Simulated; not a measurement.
# Single-point calculation of SrO₂

- system: SrO₂
- method: UKS PBE0-D4/def2-SVP

The geometry comes from this level: PBE-D4/def2-TZVP.

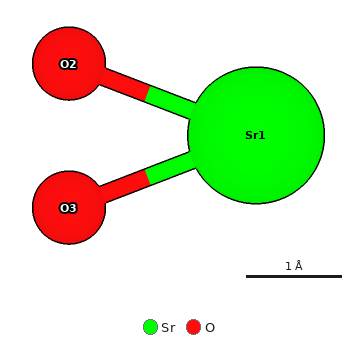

**Figure 1.** The structure as given in the input (ball-and-stick view, seen on its broad side; atoms are numbered from 1 in the order of the input). Sticks mark near contacts. Bond lengths as drawn: O–Sr 2.11 Å.

Results in brief

| quantity | value |
| --- | --- |
| outcome | converged |
| total energy | −4919.4581 eV |
| mean-field energy | −4919.4211 eV |
| dispersion energy | −0.0370 eV |
| SCF solution under orbital rotations | stable |
| HOMO | −4.15 eV |
| LUMO | −1.90 eV |
| hardware | 4 threads of Arm Neoverse V1, 23 GiB of memory available, shared host |
| wall time | 0.85 s (CPU time 2.8 s) |
| peak memory | 0.23 GiB |

Input file
```yaml
crystal:
  periodic: [false, false, false]
  atoms:
    - {symbol: Sr, position_ang: [0.591897, 0.476592, -1.071022]}
    - {symbol: O, position_ang: [-0.025508, 0.341385, 0.942931]}
    - {symbol: O, position_ang: [-0.566389, -0.817977, 0.128100]}
basis:
  gaussian: {orbitals: def2-SVP}
magnetization: {spin_polarized: true, initial_magnetization: 0}
hamiltonian: {xc: pbe0, dispersion: d4}
output: {orbitals: {seedname: orbitals}}
```

Run as:
```bash
dft run in.yaml --threads 4 --pin off --events-out ev --progress --plain --max-ram 3916MiB
```

Output
```
Functional definition: PBE0
  name "PBE0"
  cite "Adamo & Barone, J. Chem. Phys. 110, 6158 (1999) doi:10.1063/1.478522"
  cite "Perdew, Burke & Ernzerhof, Phys. Rev. Lett. 77, 3865 (1996) doi:10.1103/PhysRevLett.77.3865"
  parent pbe
  parameter a = 0.25
  parameter kappa = 0.804
  parameter beta = 0.06672455060314922
  exchange = (1 - a)*pbe_x(kappa = kappa, mu = beta*pi^2/3) + a*exact_x
  correlation = pbe_c(beta = beta)
487 factors; integrals over basis functions are off by at most 8.5e-4 eV
mean field evaluation 1: about -4911.5997 eV, gradient 4.0e1 eV
mean field evaluation 2: about -4636.6699 eV, gradient 1.9e2 eV
mean field evaluation 4: about -4919.0453 eV, gradient 4.5e0 eV
mean field evaluation 8: about -4919.4205 eV, gradient 3.0e-1 eV
mean field evaluation 16: about -4919.4211 eV, gradient 4.1e-5 eV
mean field -4919.42109175 eV, -180.7853906186 hartree, gradient 4.1e-5 eV, S^2 0.000000; 2 other end points of the search recorded, 0 dependent functions left out
reference -4919.42112356 eV, -180.7853917873 hartree; 13, 13 occupied and 38, 38 virtual orbitals, 487 factors
Total energy: -4919.45807966 eV, -180.7867498990 hartree
```

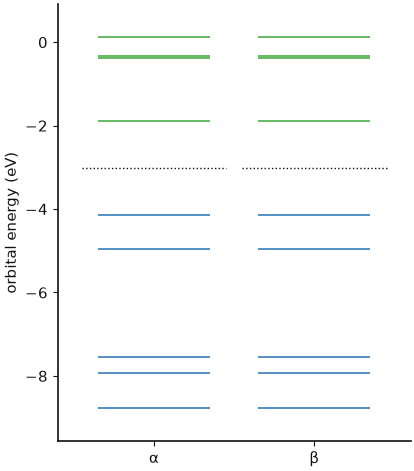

**Figure 2.** Orbital energies near the frontier for α and β spins; the dotted line parts filled from empty levels, and levels within 0.02 eV of each other stand side by side. α: highest filled −4.15 eV, lowest empty −1.90 eV, 2.25 eV apart; β: highest filled −4.15 eV, lowest empty −1.90 eV, 2.25 eV apart.
